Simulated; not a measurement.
# BP (F-43m): P_i (4-fold void), q = +1, part 2 of 2

Aim: the structure, spin and electronic states of P_i (4-fold void) in BP (F-43m) with charge +1. The model is a cell of 54 host atoms with 1 P put in.

Plane-wave PAW DFT, r2SCAN and PBEsol; relaxation and single points of a defect supercell at fixed charge in a uniform background.

So far: Starting point; Relaxation, r2SCAN.

## (3) Levels and charges at this geometry

Level of this step: plane-wave PAW DFT, r2SCAN; single point of a charged defect supercell on the structure relaxed with r2SCAN.

This run also reports how far each state near the gap is spread.

Input file qp1.point/input.yaml:

```yaml
crystal:
  checkpoint: "../qp1.relax.run"
  host: checkpoint
total_charge: 1
basis:
  ecutwfc: 500
  xc_grid: 2
hamiltonian:
  xc: r2scan
kpoints:
  mp_grid: { grid: [2, 2, 2], shift: [0.5, 0.5, 0.5] }
scf:
  occupations: { method: fixed }
  max_iter: 80
output:
  forces: true
  eigenvalues: true
  charged_corrections:
    epsilon: 9.31
    static_epsilon: 9.42
    defect_position: [0.75, 0.083333, 0.75]
  eigenstates: { localisation: true }
  populations: true
  band_densities: [{ bands: [v1, v1] }, { bands: [c1, c1] }]
  write_density: true
  write_potential: true
  volumetric_format: npy
checkpoint:
  read: "../qp1.relax.run"
  write: "../qp1.point.run"
  compress: false
  write_wavefunctions: false
  write_every: 100000
```

The run is started by

```sh
dft run input.yaml --threads 4 --pin off --max-ram 7536MiB --backend cpu --events-out ev --progress --plain --runs-dir out
```

Numbers of over 12 decimals in the logs are rounded to 6 here.

The log of the run:

```text
[...]
crystal.checkpoint: the structure is that of <dir>, a `relax` run, at its step 10: its result, under r2scan at a charge of 1 e; 55 atoms read, 0 with a starting moment; crystal.structure_sha256 for this input is
[...]
Crystal: 55 atoms, lattice volume = 630.197 Å³
Basis set: ecut = 500 eV, 16049 PW (Γ), exchange–correlation on 144×144×144 points (8 copies of the dense FFT grid, shifted against one another)
Bands: 165, of which v1, the nominal top of the filled ones, is band 110 counted from 1 (109 counted from 0)
Symmetry: 1 space group operations
[...]
k-points: 4 of 8 (time reversal used)
[...]
SCF iter   1: F=—  HF=-25511.148285 eV  |F-HF|=—  |Δ(HF+E_count)|=         —  Δρ=1.70e-6  dr2=1.35e-8  dr2_τ=2.47e-10  ethr=1.94e-11  ⟨swp⟩=3.0  Hψ=1548  notcnv=0
[...]
SCF iter   2: F=-25511.148285 eV  HF=-25511.148285 eV  |F-HF|=2.98e-9  |Δ(HF+E_count)|=   4.83e-9  Δρ=1.07e-6  dr2=5.35e-9  dr2_τ=7.50e-11  ethr=6.13e-12  ⟨swp⟩=8.8  Hψ=3115  notcnv=0
SCF 1 converged in 2 iterations: F = -25511.148285 eV  dr2 = 5.35e-9
[...]
SCF converged after 2 iterations
Free energy (F): -25511.148285 eV
[...]
Internal energy: -25511.148285 eV  (E = F + TS)
E sigma→0 (E₀):  -25511.148285 eV
Fermi energy:    9.851721 eV
[...]
--- Forces (eV/Å), atoms counted from 1 ---
  atom   1  B      0.00094672     0.00068090     0.00180837
  atom   2  P     -0.00030841    -0.00018077    -0.00075003
  [... 2 atoms left out ...]
  atom   5  B     -0.00107352     0.00019910     0.00163833
  [... 16 atoms left out ...]
  atom  22  P     -0.00072887     0.00072278    -0.00194393
  [... 13 atoms left out ...]
  atom  36  P     -0.00041086    -0.00101301    -0.00019880
  atom  37  B      0.00566335     0.00459536    -0.00406539
  [... 2 atoms left out ...]
  atom  40  P     -0.00836663    -0.00972370     0.00049169
  atom  41  B      0.00039070     0.00077669     0.00031838
  [... 5 atoms left out ...]
  atom  47  B      0.00276813    -0.00332643     0.00623858
  [... 4 atoms left out ...]
  atom  52  P      0.00103046    -0.00074846    -0.00146252
  [... 1 atom left out ...]
  atom  54  P     -0.00354595    -0.00253822    -0.00695154
  atom  55  P     -0.00230743     0.00377176     0.00365495
  max |Σ_I F_I| component: 9.85e-4 eV/Å
--- Charged-cell corrections in eV (Makov–Payne, q = +1.000 e, ε = 9.310 of the electrons, 9.420 with the ions) ---
[...]
E_corr1          = +0.260527  (monopole, q²α_M/2εL)
  F Makov-Payne    = n/a  (the rows are of the electrons' constant alone; dft place-levels tells what screens the charge)
[...]
--- Band table (eV) ---
[...]
[... further k-points left out ...]
--- Löwdin populations: 55 sites ---
  site symbol       q [e]
     0      B      3.6975
     1      P      4.2075
  [... 2 atoms left out ...]
     4      B      3.5966
  [... 16 atoms left out ...]
    21      P      4.2135
  [... 13 atoms left out ...]
    35      P      4.2135
    36      B      3.5938
  [... 2 atoms left out ...]
    39      P      4.2006
    40      B      3.6925
  [... 5 atoms left out ...]
    46      B      3.5939
  [... 4 atoms left out ...]
    51      P      4.2146
  [... 1 atom left out ...]
    53      P      4.2006
    54      P      4.5792
  spilling = 0.009901 (of n_electrons = 220.000000)
--- Band densities, each state counted as filled ---
  window                                       electrons  max residual (eV)  cut levels
  bands: [v1, v1]                               2.000000             3.2e-9           0
  bands: [c1, c1]                               2.000000             2.0e-5           0
```

The job ended after 33 s (4 threads of Arm Neoverse V1, shared host; peak memory 2.6 GiB; 2.2 min of CPU time).

States next to the filling edge at the first k-point, on the run's own zero (eigenstates.tsv). The participation number counts the atoms that a state is spread over, of 55; bands count from 0.

```csv
spin,band,energy (eV),occupation,participation,largest share on,share
both,104,8.273,2.00,52.4,B17,0.03
both,105,8.350,2.00,49.4,B33,0.04
both,106,9.008,2.00,13.5,P55,0.21
both,107,9.209,2.00,52.2,B33,0.03
both,108,9.210,2.00,52.2,B33,0.02
both,109,9.332,2.00,8.8,P55,0.31
both,110,10.690,0.00,20.9,P24,0.15
both,111,10.709,0.00,21.8,P40,0.12
both,112,11.211,0.00,30.6,B47,0.07
both,113,11.219,0.00,31.2,B5,0.08
both,114,11.672,0.00,49.4,P44,0.03
```

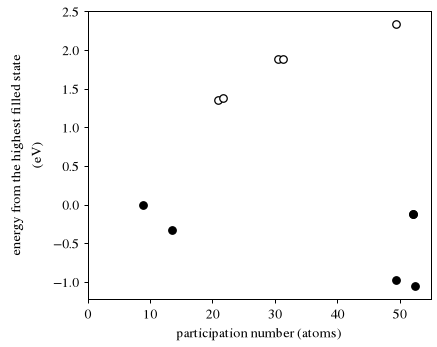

States next to the filling edge at the first k-point: energy against spread. Filled marks are occupied, open marks empty.

Under r2SCAN at the first k-point of a 2×2×2 shifted mesh, the highest filled state is spread over 9 of 55 atoms, and the lowest empty one, 1.36 eV above it, is spread over 21 of 55 atoms.

Löwdin populations of the atoms near the centre, and their excess over far atoms of the same element, which can also hold differences between inequivalent host sites (the log counts sites from 0):

```csv
atom,distance from the centre (Å),electrons,excess
P55,0.88,4.579,0.362
B41,1.98,3.693,0.008
B5,2.01,3.597,-0.088
B47,2.02,3.594,-0.090
B37,2.02,3.594,-0.090
P52,2.32,4.215,-0.003
P22,2.33,4.213,-0.004
P36,2.33,4.213,-0.004
```

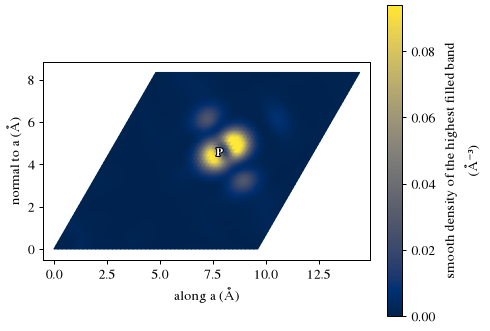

Smooth density of the highest filled band in the ac plane at fractional y = 0.083, through the centre, with atoms of P within 0.45 Å of it.

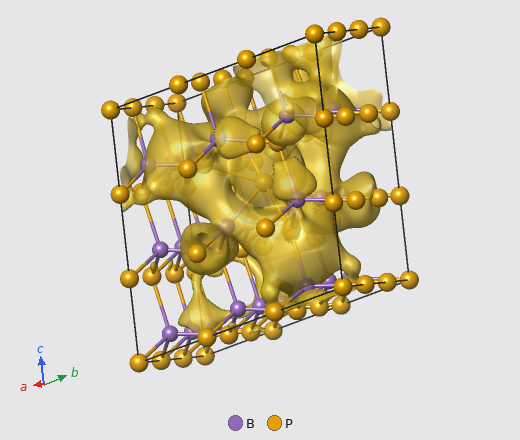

Surface of smooth density of the highest filled band = 0.0043 Å⁻³, which holds about 70 % of the integral of its size. Bonds to atoms that aren't drawn are left out.

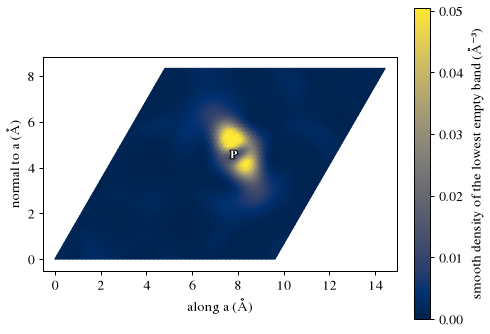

Smooth density of the lowest empty band in the ac plane at fractional y = 0.083, through the centre, with atoms of P within 0.45 Å of it.

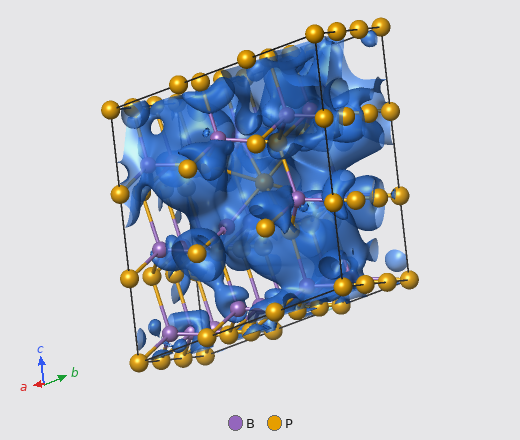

Surface of smooth density of the lowest empty band = 0.0031 Å⁻³, which holds about 70 % of the integral of its size. Bonds to atoms that aren't drawn are left out.

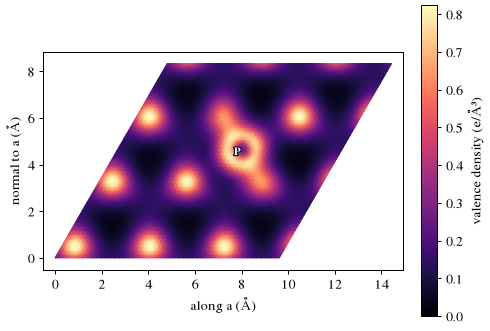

Valence density in the ac plane at fractional y = 0.083, through the centre, with atoms of P within 0.45 Å of it. It is the smooth field of the valence electrons, not physical close to the nuclei.

## (4) Single point, PBEsol

PBEsol on the same structure is run to see how far the result rests on the functional, though not on the errors that semilocal functionals share.

Input file qp1.pbesol/input.yaml:

```yaml
crystal:
  checkpoint: "../qp1.relax.run"
  host: checkpoint
total_charge: 1
basis:
  ecutwfc: 420
  xc_grid: 2
hamiltonian:
  xc: pbesol
kpoints:
  mp_grid: { grid: [2, 2, 2], shift: [0.5, 0.5, 0.5] }
scf:
  occupations: { method: fermi_dirac, width: 0.01 }
  max_iter: 80
output:
  forces: true
  eigenvalues: true
  charged_corrections:
    epsilon: 9.31
    static_epsilon: 9.42
    defect_position: [0.75, 0.083333, 0.75]
checkpoint:
  write: "../qp1.pbesol.run"
  compress: false
  write_wavefunctions: false
  write_every: 100000
```

The log of the run:

```text
[...]
Crystal: 55 atoms, lattice volume = 630.197 Å³
Basis set: ecut = 420 eV, 12339 PW (Γ), exchange–correlation on 144×144×144 points (8 copies of the dense FFT grid, shifted against one another)
Bands: 165, of which v1, the nominal top of the filled ones, is band 110 counted from 1 (109 counted from 0)
Symmetry: 1 space group operations
[...]
k-points: 4 of 8 (time reversal used)
[...]
SCF iter   1: F=—  HF=-24869.447436 eV  |F-HF|=—  |Δ(HF+E_count)|=         —  Δρ=5.62e-3  dr2=3.39e-1  ethr=1.77e-3  ⟨swp⟩=8.0  Hψ=3384  notcnv=0  defer=82
[...]
SCF iter   3: F=—  HF=-24869.347953 eV  |F-HF|=—  |Δ(HF+E_count)|=   1.68e-2  Δρ=5.93e-4  dr2=2.62e-3  ethr=2.78e-5  ⟨swp⟩=3.0  Hψ=977  notcnv=0  defer=36
[...]
--- Forces (eV/Å), atoms counted from 1 ---
  atom   1  B      0.02047688    -0.03954690     0.02077048
  atom   2  P      0.00335175     0.07042811     0.00311769
  [... 2 atoms left out ...]
  atom   5  B      0.04659733     0.00600202     0.00729080
  [... 16 atoms left out ...]
  atom  22  P     -0.03411193     0.00370700    -0.03586836
  [... 13 atoms left out ...]
  atom  36  P     -0.03387248    -0.03508107     0.00280319
  atom  37  B      0.01327510     0.01127249     0.04231340
  [... 2 atoms left out ...]
  atom  40  P     -0.06551383    -0.06449766     0.22437300
  atom  41  B      0.04798323     0.04797276     0.04755769
  [... 5 atoms left out ...]
  atom  47  B      0.01049678     0.04302687     0.01275627
  [... 4 atoms left out ...]
  atom  52  P      0.00480030    -0.03315017    -0.03383038
  [... 1 atom left out ...]
  atom  54  P     -0.06102970     0.22153118    -0.06169974
  atom  55  P     -0.11212796    -0.09513186    -0.09523638
  max |Σ_I F_I| component: 1.38e-5 eV/Å
[...]
E_corr1          = +0.260527  (monopole, q²α_M/2εL)
[...]
--- Band table (eV) ---
[...]
[... further k-points left out ...]
[key lines of the parts left out:]
SCF converged after 7 iterations
Free energy (F): -24869.348039 eV
Fermi energy:    10.082163 eV
```

Elapsed: 24 s, on 4 threads; peak memory 2.1 GiB; 93 s of CPU time.

Under PBEsol at a 2×2×2 shifted mesh the largest force component on this structure is 0.23 eV/Å, so it isn't at rest in these settings. Filled and empty levels lie 0.75 eV apart, against 0.84 eV under r2SCAN at the same k-points.

## (5) Summary of results

```yaml
charge: +1
total_moment: none, the run has no spin polarisation
energy_gained_in_the_first_finished_relaxation_of_this_state_as_set_up: 3.87 eV, from the start as set up
largest_displacement_from_the_places_given_at_the_start_r2scan: 0.88 Å
neighbours_of_p55_r2scan: B 1.96, B 1.96, B 1.97, P 2.13, P 2.14, P 2.14 Å
highest_filled_state_at_the_first_k_point: spread over 9 of 55 atoms
lowest_empty_state_at_the_first_k_point: 1.36 eV above it, spread over 21 of 55 atoms
```

In words: At charge +1 the cell relaxes by 3.87 eV from its start (a figure that depends in part on that start) in its first finished relaxation; after the last one (r2SCAN) atoms stand up to 0.88 Å from the places given at the start; at the first k-point the highest filled state is spread over 9 of 55 atoms and the lowest empty one lies 1.36 eV above it. The energy fell by 3.873 eV from the randomly displaced start; against the sites as typed, P55 ends farthest off, by 0.88 Å, once the mean shift is taken out. P55 ends 0.88 Å from where it was put, so the defect's name tells the start alone. Keep in mind: r2SCAN makes the gap too small and tends to spread out bound carriers.

[Logs are printed without paths, hosts, clocks, repeated set-up lines and the standing remarks that a program may print on its own settings, such as how far it seeks lower states.]

[Hosts, paths, dates, database ids (printed as entryN), source tags and the programs' standing remarks are cut or masked in the printed files.]

[A defect's name tells the site on which it was built; relaxed atoms can leave that site.]

[For some hosts the program warned that the k-mesh of the response run may be too coarse for force constants and the static dielectric constant; such warnings are not shown here.]
